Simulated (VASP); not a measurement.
# NiS: magnetic orders, part 3 of 3

Wanted: the lowest of several collinear orders of NiS. The start is a cell from a database of measured crystal structures.

VASP 6.6.1, plane waves and PAW; the level of theory is named at each step.

So far, largest spin moment in the PAW sphere (μB): step 2 (magnetic order, start order fm, signs ++++) 1.65; step 3 (magnetic order, start order AFM 1, signs ++--) 1.47; step 4 (magnetic order, start order AFM 2, signs +-+-) 1.54.

The database entry behind the starting cell differs from later determinations by our own check (about 0.4 % short), so it need not match the best structure at ambient conditions.

### 5. Magnetic order, start order AFM 3, signs +--+

Level of this step: r2SCAN, DFT+U (Ni d 4 eV), spin-polarised, from moments of both signs; plane waves and PAW (Ni, S) (VASP).

File INCAR:

```
SYSTEM = NiS
PREC = Accurate
ENCUT = 350
EDIFF = 1E-06
NELM = 150
ISMEAR = 0
SIGMA = 0.05
LREAL = .FALSE.
ALGO = Normal
METAGGA = R2SCAN
LASPH = .TRUE.
NBANDS = 46
ISPIN = 2
MAGMOM = 1 -1 -1 1 0 0 0 0
LDAU = .TRUE.
LDAUTYPE = 2
LDAUL = 2 -1
LDAUU = 4 0
LDAUJ = 0 0
LDAUPRINT = 1
LMAXMIX = 4
LORBIT = 11
LWAVE = .FALSE.
LCHARG = .FALSE.
KPAR = 2
AMIX = 0.2
BMIX = 1E-04
AMIX_MAG = 0.8
BMIX_MAG = 1E-04
```

File POSCAR:

```
NiS
1.0
    6.8500000000      0.0000000000      0.0000000000
   -1.7125000000      2.9661370080      0.0000000000
    0.0000000000      0.0000000000      5.3400000000
Ni S
4 4
Direct
    0.0000000000      0.0000000000      0.5000000000
    0.5000000000      0.0000000000      0.5000000000
    0.0000000000      0.0000000000      0.0000000000
    0.5000000000      0.0000000000      0.0000000000
    0.3333333334      0.3333333333      0.7500000000
    0.8333333334      0.3333333333      0.7500000000
    0.1666666667      0.6666666667      0.2500000000
    0.6666666667      0.6666666667      0.2500000000
```

File KPOINTS:

```
Automatic mesh
0
Gamma
6 6 3
0 0 0
```

PAW data sets: Ni and S (PBE family, release 64).

The run is started by

```bash
mpirun -np 2 vasp_std
```

What it wrote:

```text
[... set-up lines as in an earlier step ...]
 entering main loop
       N       E                     dE             d eps       ncg     rms          rms(c)
DAV:   1     0.413768140273E+03    0.41377E+03   -0.21944E+04  5896   0.124E+03
DAV:   2    -0.297968699517E+02   -0.44357E+03   -0.41683E+03  5960   0.321E+02
DAV:   3    -0.826992897653E+02   -0.52902E+02   -0.50077E+02  6516   0.126E+02
DAV:   4    -0.848741157607E+02   -0.21748E+01   -0.21499E+01  7174   0.253E+01
[...]
DAV:  24    -0.772681638689E+02   -0.31141E-04   -0.43242E-05 10474   0.244E-01    0.218E-02
DAV:  25    -0.772681896694E+02   -0.25801E-04   -0.44771E-05  8718   0.693E-02    0.144E-02
DAV:  26    -0.772681891435E+02    0.52596E-06   -0.51409E-06  7178   0.238E-02
   1 F= -.77268189E+02 E0= -.77268189E+02  d E =-.445193E-11  mag=    -0.0000
```

Elapsed: 18 min, on 2 MPI ranks of AMD EPYC 7R43, shared host; peak memory 0.55 GiB.

Parts of OUTCAR (step 5):

```text
  Total        6.4771264      6.6890296      9.1699385     -0.1835135      0.0000000     -0.0000000
  in kB       95.6466848     98.7758242    135.4110074     -2.7099142      0.0000000     -0.0000000
  external PRESSURE =     109.9445055 kB  Pullay stress =       0.0000000 kB

 POSITION                                       TOTAL-FORCE (eV/Angst)
 -----------------------------------------------------------------------------------
      0.00000      0.00000      2.67000        -0.000000      0.000000      0.000000
      3.42500      0.00000      2.67000        -0.000000      0.000000      0.000000
      0.00000      0.00000      0.00000        -0.000000      0.000000      0.000000
      3.42500      0.00000      0.00000        -0.000000      0.000000      0.000000
      1.71250      0.98871      4.00500         0.114058      0.065851     -0.000000
      5.13750      0.98871      4.00500         0.114058      0.065851     -0.000000
      0.00000      1.97742      1.33500        -0.114058     -0.065851     -0.000000
      3.42500      1.97742      1.33500        -0.114058     -0.065851      0.000000
 -----------------------------------------------------------------------------------
    total drift:                               -0.000001      0.000000     -0.000000

  FREE ENERGIE OF THE ION-ELECTRON SYSTEM (eV)
  ---------------------------------------------------
  free  energy   TOTEN  =       -77.2681891435 eV

  energy  without entropy=      -77.2681891435  energy(sigma->0) =      -77.26818914

 magnetization (x)
# of ion       s       p       d       tot
------------------------------------------
    1        0.009   0.002   1.546   1.557
    2       -0.009  -0.002  -1.546  -1.557
    3       -0.009  -0.002  -1.546  -1.557
    4        0.009   0.002   1.546   1.557
    5        0.000   0.000   0.000   0.000
    6        0.000   0.000   0.000   0.000
    7        0.000   0.000   0.000   0.000
    8        0.000   0.000   0.000   0.000
--------------------------------------------------
tot          0.000   0.000  -0.000  -0.000

[... 2 parts as in an earlier step ...]

[... 1 further part left out ...]
[key lines of the parts left out:]
E-fermi :   8.0992
```

Spin moment in the PAW sphere by atom:

| atom | spin moment in the PAW sphere (μB) |
| --- | --- |
| Ni1 | 1.56 |
| Ni2 | -1.56 |
| Ni3 | -1.56 |
| Ni4 | 1.56 |
| S5 | 0.00 |
| S6 | 0.00 |
| S7 | 0.00 |
| S8 | 0.00 |

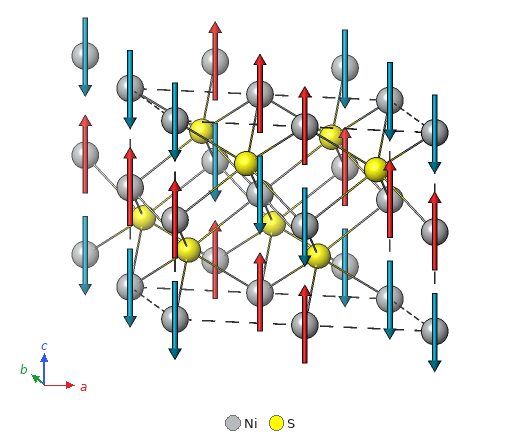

Spin moment in the PAW sphere as arrows, the longest 1.56 μB. Up and down stand for the sign. Arrows give size and sign along the axis of quantisation, drawn up and down the page. The two directions have two colours. Bonds to atoms that aren't drawn are left out. 1×2×1 cells are drawn. Some periodic images of atoms are drawn too.

The largest moment at the end is 1.56 μB, and the moments of the cell sum to 0.00 μB.

### 6. Magnetic order, start order ferri 4, signs +++-

Changes to INCAR since step 5:

```diff
@@ -13,3 +13,3 @@
 ISPIN = 2
-MAGMOM = 1 -1 -1 1 0 0 0 0
+MAGMOM = 1 1 1 -1 0 0 0 0
 LDAU = .TRUE.
```

POSCAR is that of step 5.

KPOINTS is that of step 5.

The run is started by

```bash
mpirun -np 2 vasp_std
```

What it wrote:

```text
[... set-up lines as in an earlier step ...]
 entering main loop
       N       E                     dE             d eps       ncg     rms          rms(c)
DAV:   1     0.411622770290E+03    0.41162E+03   -0.22008E+04  7368   0.125E+03
DAV:   2    -0.306145328777E+02   -0.44224E+03   -0.41598E+03  7500   0.320E+02
DAV:   3    -0.827912291755E+02   -0.52177E+02   -0.49490E+02  8220   0.125E+02
DAV:   4    -0.849099801921E+02   -0.21188E+01   -0.20970E+01  8948   0.249E+01
[...]
DAV:  24    -0.772321621776E+02   -0.45257E-05   -0.13957E-06  5300   0.221E-02    0.552E-03
DAV:  25    -0.772321633062E+02   -0.11286E-05   -0.17542E-06  4964   0.172E-02    0.459E-03
DAV:  26    -0.772321633626E+02   -0.56441E-07   -0.13379E-06  5038   0.168E-02
   1 F= -.77232163E+02 E0= -.77232163E+02  d E =-.113876E-10  mag=     4.0001
```

It took 20 min on 2 MPI ranks; peak memory 0.59 GiB.

The run was stopped at its time limit, and its numbers are not used.

### 7. No spin polarisation

This step: r2SCAN, DFT+U (Ni d 4 eV), no spin polarisation; plane waves and PAW (Ni, S) (VASP 6.6.1).

A run without spin shows what magnetism as such gains.

Changes to INCAR since step 6:

```diff
@@ -11,5 +11,3 @@
 LASPH = .TRUE.
-NBANDS = 46
-ISPIN = 2
-MAGMOM = 1 1 1 -1 0 0 0 0
+NBANDS = 40
 LDAU = .TRUE.
```

POSCAR is that of step 6.

KPOINTS is that of step 6.

The run is started by

```bash
mpirun -np 2 vasp_std
```

What it wrote:

```text
[... set-up lines as in an earlier step ...]
 entering main loop
       N       E                     dE             d eps       ncg     rms          rms(c)
DAV:   1     0.407731943433E+03    0.40773E+03   -0.22891E+04  2560   0.143E+03
DAV:   2    -0.334047296655E+02   -0.44114E+03   -0.42292E+03  2616   0.355E+02
DAV:   3    -0.826847657476E+02   -0.49280E+02   -0.46934E+02  2984   0.137E+02
DAV:   4    -0.847060610186E+02   -0.20213E+01   -0.20110E+01  3040   0.276E+01
DAV:   5    -0.847809258417E+02   -0.74865E-01   -0.74838E-01  3408   0.519E+00    0.252E+01
DAV:   6    -0.730196450405E+02    0.11761E+02   -0.22281E+01  3064   0.587E+01    0.204E+01
DAV:   7    -0.727108123315E+02    0.30883E+00   -0.21606E+00  3024   0.219E+01    0.153E+01
DAV:   8    -0.733476956595E+02   -0.63688E+00   -0.67806E-01  3840   0.136E+01    0.484E+00
DAV:   9    -0.732341836168E+02    0.11351E+00   -0.45190E-01  3464   0.101E+01    0.936E-01
DAV:  10    -0.732475486291E+02   -0.13365E-01   -0.19746E-01  3976   0.416E+00    0.705E-01
DAV:  11    -0.732503959670E+02   -0.28473E-02   -0.25619E-02  2968   0.174E+00    0.458E-01
DAV:  12    -0.732562633029E+02   -0.58673E-02   -0.36874E-03  3520   0.103E+00    0.399E-01
DAV:  13    -0.732555990239E+02    0.66428E-03   -0.30858E-03  3216   0.791E-01    0.762E-02
DAV:  14    -0.732557437635E+02   -0.14474E-03   -0.84556E-04  3424   0.218E-01    0.696E-02
DAV:  15    -0.732557583518E+02   -0.14588E-04   -0.95102E-05  2944   0.101E-01    0.866E-02
DAV:  16    -0.732557485903E+02    0.97615E-05   -0.10711E-04  3104   0.821E-02    0.584E-02
DAV:  17    -0.732557519968E+02   -0.34065E-05   -0.10274E-05  2912   0.489E-02    0.378E-02
DAV:  18    -0.732557563761E+02   -0.43794E-05   -0.13861E-06  1712   0.225E-02    0.311E-02
DAV:  19    -0.732557567862E+02   -0.41011E-06   -0.38380E-06  2464   0.131E-02
   1 F= -.73255757E+02 E0= -.73252570E+02  d E =-.637329E-02
```

Elapsed: 5.8 min, on 2 MPI ranks; peak memory 0.37 GiB.

From OUTCAR (step 7):

```text
   k-points           NKPTS =     32   k-points in BZ     NKDIM =     32   number of bands    NBANDS=     40

   NELECT =      64.0000    total number of electrons

atom =   1  type =  1  l = 2

 onsite density matrix

spin component  1

  0.8725  0.0020 -0.0009 -0.0955  0.0015
  0.0020  0.8030 -0.0006  0.0024 -0.0978
 -0.0009 -0.0006  0.9423 -0.0011 -0.0005
 -0.0955  0.0024 -0.0011  0.8058  0.0020
  0.0015 -0.0978 -0.0005  0.0020  0.8707

spin component  2

 occupancies and eigenvectors

  o =  0.7310  v = -0.2903  0.7051 -0.0000 -0.4071  0.5028  0.0000  0.0000  0.0000  0.0000  0.0000      0.0000  0.0000  0.0000  0.0000  0.0000  0.0000  0.0000  0.0000  0.0000  0.0000
  o =  0.7310  v =  0.0000  0.0000  0.0000  0.0000  0.0000 -0.2903  0.7051 -0.0000 -0.4071  0.5028      0.0000  0.0000  0.0000  0.0000  0.0000  0.0000  0.0000  0.0000  0.0000  0.0000
  o =  0.7403  v =  0.5008  0.4079  0.0078  0.7065  0.2891  0.0000  0.0000  0.0000  0.0000  0.0000      0.0000  0.0000  0.0000  0.0000  0.0000  0.0000  0.0000  0.0000  0.0000  0.0000
  o =  0.7403  v =  0.0000  0.0000  0.0000  0.0000  0.0000  0.5008  0.4079  0.0078  0.7065  0.2891      0.0000  0.0000  0.0000  0.0000  0.0000  0.0000  0.0000  0.0000  0.0000  0.0000
  o =  0.9402  v =  0.7054 -0.2889  0.0517 -0.5004  0.4073  0.0000  0.0000  0.0000  0.0000  0.0000      0.0000  0.0000  0.0000  0.0000  0.0000  0.0000  0.0000  0.0000  0.0000  0.0000
  o =  0.9402  v =  0.0000  0.0000  0.0000  0.0000  0.0000  0.7054 -0.2889  0.0517 -0.5004  0.4073      0.0000  0.0000  0.0000  0.0000  0.0000  0.0000  0.0000  0.0000  0.0000  0.0000
  o =  0.9404  v =  0.0000  0.0000  0.0000  0.0000  0.0000  0.4071  0.5028  0.0000 -0.2903 -0.7051      0.0000  0.0000  0.0000  0.0000  0.0000  0.0000  0.0000  0.0000  0.0000  0.0000
  o =  0.9404  v =  0.4071  0.5028  0.0000 -0.2903 -0.7051  0.0000  0.0000  0.0000  0.0000  0.0000      0.0000  0.0000  0.0000  0.0000  0.0000  0.0000  0.0000  0.0000  0.0000  0.0000
  o =  0.9423  v =  0.0405 -0.0118 -0.9986 -0.0204  0.0234  0.0000  0.0000  0.0000  0.0000  0.0000      0.0000  0.0000  0.0000  0.0000  0.0000  0.0000  0.0000  0.0000  0.0000  0.0000
  o =  0.9423  v =  0.0000  0.0000  0.0000  0.0000  0.0000  0.0405 -0.0118 -0.9986 -0.0204  0.0234      0.0000  0.0000  0.0000  0.0000  0.0000  0.0000  0.0000  0.0000  0.0000  0.0000

atom =   2  type =  1  l = 2

 onsite density matrix

spin component  1

spin component  2

 occupancies and eigenvectors

atom =   3  type =  1  l = 2

 onsite density matrix

spin component  1

  0.8725 -0.0020 -0.0009  0.0955  0.0015
 -0.0020  0.8030  0.0006  0.0024  0.0978
 -0.0009  0.0006  0.9423  0.0011 -0.0005
  0.0955  0.0024  0.0011  0.8058 -0.0020
  0.0015  0.0978 -0.0005 -0.0020  0.8707

spin component  2

 occupancies and eigenvectors

  o =  0.7310  v = -0.2903 -0.7051 -0.0000  0.4071  0.5028  0.0000  0.0000  0.0000  0.0000  0.0000      0.0000  0.0000  0.0000  0.0000  0.0000  0.0000  0.0000  0.0000  0.0000  0.0000
  o =  0.7310  v =  0.0000  0.0000  0.0000  0.0000  0.0000 -0.2903 -0.7051 -0.0000  0.4071  0.5028      0.0000  0.0000  0.0000  0.0000  0.0000  0.0000  0.0000  0.0000  0.0000  0.0000
  o =  0.7403  v =  0.5008 -0.4079  0.0078 -0.7065  0.2891  0.0000  0.0000  0.0000  0.0000  0.0000      0.0000  0.0000  0.0000  0.0000  0.0000  0.0000  0.0000  0.0000  0.0000  0.0000
  o =  0.7403  v =  0.0000  0.0000  0.0000  0.0000  0.0000  0.5008 -0.4079  0.0078 -0.7065  0.2891      0.0000  0.0000  0.0000  0.0000  0.0000  0.0000  0.0000  0.0000  0.0000  0.0000
  o =  0.9402  v =  0.7054  0.2889  0.0517  0.5004  0.4073  0.0000  0.0000  0.0000  0.0000  0.0000      0.0000  0.0000  0.0000  0.0000  0.0000  0.0000  0.0000  0.0000  0.0000  0.0000
  o =  0.9402  v =  0.0000  0.0000  0.0000  0.0000  0.0000  0.7054  0.2889  0.0517  0.5004  0.4073      0.0000  0.0000  0.0000  0.0000  0.0000  0.0000  0.0000  0.0000  0.0000  0.0000
  o =  0.9404  v =  0.0000  0.0000  0.0000  0.0000  0.0000  0.4071 -0.5028  0.0000  0.2903 -0.7051      0.0000  0.0000  0.0000  0.0000  0.0000  0.0000  0.0000  0.0000  0.0000  0.0000
  o =  0.9404  v =  0.4071 -0.5028  0.0000  0.2903 -0.7051  0.0000  0.0000  0.0000  0.0000  0.0000      0.0000  0.0000  0.0000  0.0000  0.0000  0.0000  0.0000  0.0000  0.0000  0.0000
  o =  0.9423  v =  0.0405  0.0118 -0.9986  0.0204  0.0234  0.0000  0.0000  0.0000  0.0000  0.0000      0.0000  0.0000  0.0000  0.0000  0.0000  0.0000  0.0000  0.0000  0.0000  0.0000
  o =  0.9423  v =  0.0000  0.0000  0.0000  0.0000  0.0000  0.0405  0.0118 -0.9986  0.0204  0.0234      0.0000  0.0000  0.0000  0.0000  0.0000  0.0000  0.0000  0.0000  0.0000  0.0000

atom =   4  type =  1  l = 2

 onsite density matrix

spin component  1

spin component  2

 occupancies and eigenvectors

 E-fermi :   8.2403

 k-point     1 :       0.0000    0.0000    0.0000
  band No.  band energies     occupation
    ...
     28       6.6874      2.00000
     29       6.6903      2.00000
     30       6.7560      2.00000
     31       7.2849      2.00000
     32       7.5056      2.00000
     33       8.6927      0.00000
     34       9.7487      0.00000
     35       9.7585      0.00000
     36       9.8872      0.00000
     37      12.6524      0.00000
    ...

 k-point     2 :       0.1667    0.0000    0.0000
  band No.  band energies     occupation
    ...
     28       6.3990      2.00000
     29       6.6747      2.00000
     30       6.7401      2.00000
     31       7.5585      2.00000
     32       7.6386      2.00000
     33       8.7638      0.00000
     34       9.4057      0.00000
     35       9.7159      0.00000
     36       9.8573      0.00000
     37      13.1647      0.00000
    ...

  Total       -4.8459070     -5.0405052     -5.6669092      0.1685270      0.0000000      0.0000000
  in kB      -71.5587302    -74.4323300    -83.6823373      2.4886105      0.0000000      0.0000000
  external PRESSURE =     -76.5577992 kB  Pullay stress =       0.0000000 kB

 POSITION                                       TOTAL-FORCE (eV/Angst)
 -----------------------------------------------------------------------------------
      0.00000      0.00000      2.67000         0.000000      0.000000      0.000000
      3.42500      0.00000      2.67000         0.000000      0.000000      0.000000
      0.00000      0.00000      0.00000         0.000000      0.000000      0.000000
      3.42500      0.00000      0.00000         0.000000      0.000000      0.000000
      1.71250      0.98871      4.00500         0.044730      0.025825      0.000000
      5.13750      0.98871      4.00500         0.044730      0.025825      0.000000
      0.00000      1.97742      1.33500        -0.044730     -0.025825     -0.000000
      3.42500      1.97742      1.33500        -0.044730     -0.025825     -0.000000
 -----------------------------------------------------------------------------------
    total drift:                               -0.000001      0.000000     -0.000000

  FREE ENERGIE OF THE ION-ELECTRON SYSTEM (eV)
  ---------------------------------------------------
  free  energy   TOTEN  =       -73.2557567862 eV

  energy  without entropy=      -73.2493834934  energy(sigma->0) =      -73.25257014

[... 8 parts as in an earlier step ...]

[... 7 further parts left out ...]
```

This run has no spin polarisation, although Ni can carry a moment. The k-mesh is coarse for a metal.

This step gave:

* electronic cycles: 19
* free energy (TOTEN): -73.2558 eV
* energy at zero smearing: -73.2526 eV
* Fermi energy: 8.240 eV
* metallic: yes

Energy at zero smearing: -73.25257 eV.

### 8. Summary

This step: collinear magnetic orders, r2SCAN, DFT+U (Ni d 4 eV); plane waves and PAW (VASP 6.6.1).

Derived from the runs above.

Numbers from this step:

* mean moment in the lowest run: 1.467 μB
* nearest-neighbour exchange: -33.03 meV

Orders, by row:

| order | signs | energy above the lowest (meV/magnetic atom) | total moment (μB) | mean moment on carriers (μB) | gap on the mesh (eV) | signs at the end, of the atoms given a moment |
| --- | --- | --- | --- | --- | --- | --- |
| fm | ++++ | 199.3 | 8 | 1.654 | 0.5803 | ++++ |
| afm 1 | ++-- | 0 | 0 | 1.467 | 1.9 | ++-- |
| afm 2 | +-+- | 108.7 | 0 | 1.544 | 0.5522 | +-+- |
| afm 3 | +--+ | 87.08 | 0 | 1.557 | 1.684 | +--+ |
| nm |  | 1091 | 0 | 0 | 0 | - |

E = E0 - sum over pairs, each once, of J e_i.e_j with unit vectors; J > 0 favours parallel moments; fitted to the orders that kept their signs. Exchange, by row:

| pair | distance in the start cell (Å) | J (meV) |
| --- | --- | --- |
| Ni-Ni | 2.67 | -33.03 |
| Ni-Ni | 3.42 | -0.445 |
| Ni-Ni | 4.34 | -11.11 |

### 9. Outcome

```yaml
mean_moment_in_the_lowest_run: 1.47 μB
nearest_neighbour_exchange: -33.0 meV
```

**Reading.** The lowest run started as afm 1 and holds 1.47 μB on average over the atoms that were given a moment; the next state, from afm 3, lies 87.1 meV a magnetic atom higher. It ends with the signs ++-- and a net moment of 0.00 μB a cell: opposed moments that cancel. The cell was not relaxed for each state; their pressures run from 9.5 to 13.9 GPa, which can move the order. The fit has as many unknowns as energies, so it is exact by construction and farther shells are lumped into these constants. Only these collinear orders were tried, and their comparison leaves spin-orbit coupling out.

[Lines on the potential files, build, host, timing and source positions are cut from VASP's logs without a mark.]

[Logs are printed without paths, hosts, clocks, repeated set-up lines and the standing remarks that a program may print on its own settings, such as how far it seeks lower states.]

[Hosts, paths, dates, database ids (printed as entryN), source tags and the programs' standing remarks are cut or masked in the printed files.]

[Runs that stopped without an error message from VASP are left out.]

[In band tables of VASP the shares of atoms and orbitals are scaled to a sum of 1 inside the atoms' spheres.]
